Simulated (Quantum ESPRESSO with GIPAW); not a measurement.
# C3H12BN: from the crystal structure to its NMR spectrum, part 2 of 2

Aim: the magnetic shielding of every site in C3H12BN.

Quantum ESPRESSO with GIPAW; PBEsol.

So far. Step 2 (Ground state): It converged in 13 cycles to an estimated accuracy of 2e-11 Ry, on 6 irreducible k-points.

## 3. Magnetic response (continued)

Level of this step: DFT, PBEsol, plane-wave PAW (pslibrary 1.0.0 recipes), scalar-relativistic, GIPAW shieldings (Quantum ESPRESSO with GIPAW).

The f-sum rule is met to 0.0017 of 31.6 (0.005 %). Converged shieldings require that this miss be small, but a small miss does not prove them. gipaw.x warns that with these symmetry operations the susceptibility and the shape term are unreliable; the other terms are not touched. This build smooths some augmentation functions of the files as it reads them, which, it says, moves results; by how much was not measured here.

From the symmetric part of each tensor, with principal values σ11 ≤ σ22 ≤ σ33: σ_iso is their mean, the span is σ33 − σ11 and the skew 3(σ_iso − σ22)/span. (gipaw.x prints an anisotropy in another convention.)

```
site  atom no.  atoms in cell  σ_iso (ppm)  span (ppm)   skew
   N         1              1        184.7        17.9  -1.00
   C         2              3        109.8        79.1   0.95
   B         5              1        101.2        54.0   1.00
H(1)         6              3        23.12        6.52   0.91
H(2)         9              6        21.94        7.90   0.83
H(3)        15              3        22.02        7.49   0.83
```

The macroscopic shape term is switched off. For a spherical sample the valence susceptibility of this run would add about 6 ppm to every site, a rough estimate, since the susceptibility converges slowly and lacks part of the PAW terms, above all in hexagonal and trigonal cells. Differences within the crystal don't depend on it, but shieldings of different compounds can't be compared to better than a few ppm without it.

An axis of order three or more runs through N and B, so two principal values coincide and the skew is ±1. In this run the largest span is that of C (site symmetry m), with principal values 82.7, 84.7 and 161.8 ppm.

How the isotropic values are made up (ppm). The core part is that of the free atom's core; bare is the current of the smooth valence states; the last two are what the PAW spheres add to the diamagnetic and the paramagnetic current:

```
site   core   bare  reconstruction, dia  reconstruction, para
   N  235.2   32.6                  6.9                 -90.1
   C  200.0  -20.4                  4.7                 -74.5
   B  164.8  -32.9                  3.3                 -33.9
H(1)    0.0   22.1                  1.1                   0.0
H(2)    0.0   20.8                  1.1                   0.0
H(3)    0.0   20.9                  1.1                   0.0
```

11B also has a quadrupolar coupling here. It is not given: on PAW files the efg job of this gipaw.x leaves out the augmentation charge of neighbouring atoms and can miss by tens of per cent.

## 4. Sites, surroundings and shifts

A shielding is counted from the bare nucleus and a shift from a reference compound, with the opposite sign. A fitted line does better than one reference, as its slope takes up part of the functional's error. For ¹H and ⁷Li, with little paramagnetic shielding, slope and scatter come mostly from geometry, vibration and the shape term.

Shifts follow from reference lines fitted to measured solids with this functional and these files. 11B: δ = (95.8 − σ), zero at BF3.Et2O, fitted to 4 measured values, from BN, Ca(BH4)2 and LiBH4, with a scatter of 2.2 ppm r.m.s., with σ taken with the shape term of a sphere (5.6 ppm here); 13C: δ = (162.2 − σ), zero at TMS, fitted to 5 measured values, from C, Li2CO3, MgCO3, Na2CO3 and SiC, with a scatter of 0.85 ppm r.m.s., on σ without the shape term; 1H: δ = (29.71 − σ) / 1.204, zero at TMS, fitted to 11 measured values, from Ca(BH4)2, Ca(OH)2, CsH2PO4, LiBH4, LiH, MgH2, NaH, NaOH and NH4H2PO4, with a scatter of 0.61 ppm r.m.s., with σ taken with the shape term of a sphere (5.6 ppm here). Kinds of site that fitted badly were split off after the misses were seen, so the scatter is that of the points kept.

Covalently bonded atoms count as neighbours within 1.18 times the sum of their radii. Otherwise a cation's neighbours lie within 1.2 times its shortest bond (1.3 for large cations, each anion's radius taken off where they differ), and an anion's are the cations that count it.

```
site  atom no.  atoms in cell  surroundings     bonds (Å)  δ_iso (ppm)
   N         1              1  bound to C3B  1.48 to 1.61            -
   C         2              3          CNH3  1.10 to 1.48         52.5
   B         5              1          BNH3  1.23 to 1.61        -11.0
H(1)         6              3    bound to B         1.227         0.86
H(2)         9              6    bound to C         1.099         1.83
H(3)        15              3    bound to C         1.103         1.77
```

The 3 H sites spread over 1.17 ppm in shielding, from H(2) (least shielded) to H(1).

Simulated spectrum, 13C MAS at 20 kHz, 11.7 T (125.3 MHz), lines broadened by 0.8 ppm; rigid lattice, with dipolar and J couplings left out: a single narrow line at 52.5 ppm.

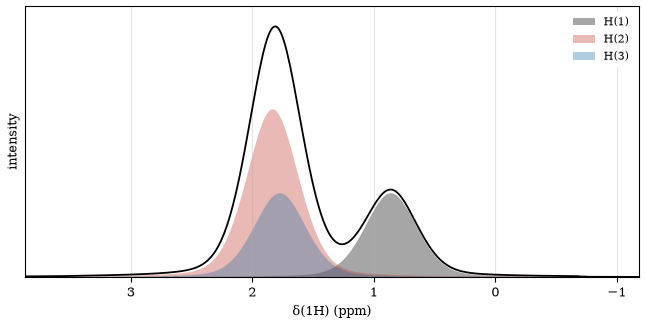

Simulated spectrum: 1H MAS at 60 kHz, 11.7 T (498.2 MHz), lines broadened by 0.5 ppm; rigid lattice, with dipolar and J couplings left out. Lines over 1.5 % of the strongest (ppm: area): 1.81: 1.00, 0.86: 0.33.

At this broadening the 3 sites give 2 resolved isotropic lines.

## 5. Other settings and structures

Each row names what was changed: another functional shows how far the paramagnetic term hangs on the exchange-correlation form.

Changes of σ_iso (ppm) against the run above (PBEsol, cutoffs 55 and 340 Ry, mesh 3×3×3, 5.6 min). Times are CPU times of pw.x and gipaw.x together, on 4 MPI ranks of Arm Neoverse V1, shared host; on a shared host they are rough.

```
run  CPU time  f-sum miss     N     C     B   H(1)   H(2)   H(3)
PBE   5.3 min      0.0015  -1.8  +0.1  +0.4  +0.40  +0.35  +0.33
```

## 6. Results

| Item | Value |
| --- | --- |
| 11B shift | -11.0 ppm |
| 13C shift | 52.5 ppm |
| 1H shift | 1.83, 1.77, 0.86 ppm |
| 15N shielding without shape term | 184.7 ppm |

What this shows: 11B has one site (BNH3), with isotropic shift -11.0 ppm. 13C has one site (CNH3), with isotropic shift 52.5 ppm. A finer mesh and a higher cutoff were not carried through on these files. The largest change with the functional is 1.8 ppm in absolute shielding; part of that drops out once each functional has its own reference line. Hydrogen's values are less sure: spans of ¹H carry errors of some ppm on PAW files, the bulk susceptibility matters on its narrow scale, and it is treated as a fixed classical nucleus at 0 K. Groups such as BNH3 and CNH3 often reorient fast at room temperature, which averages anisotropies and couplings that this rigid-lattice calculation keeps whole. This build of gipaw.x prints that it is not audited and that its numbers are no references by themselves. It also reports spline_ps as false although the input sets it; why was not traced. The sphere term behind these shifts is unreliable in hexagonal and trigonal cells, by up to a few ppm.

[Banner, clock, file and message-heading lines were taken out of the pw.x and gipaw.x logs.]

[Logs are printed without paths, hosts, clocks, repeated set-up lines and the standing remarks that a program may print on its own settings, such as how far it seeks lower states.]

[Hosts, paths, dates, database ids (printed as entryN), source tags and the programs' standing remarks are cut or masked in the printed files.]

[Where no reference line passes its bar on scatter, no shift is given, so a measured shift of this compound may stand uncompared.]

[This study's Quantum ESPRESSO runs used a patched development version (8.0dev).]
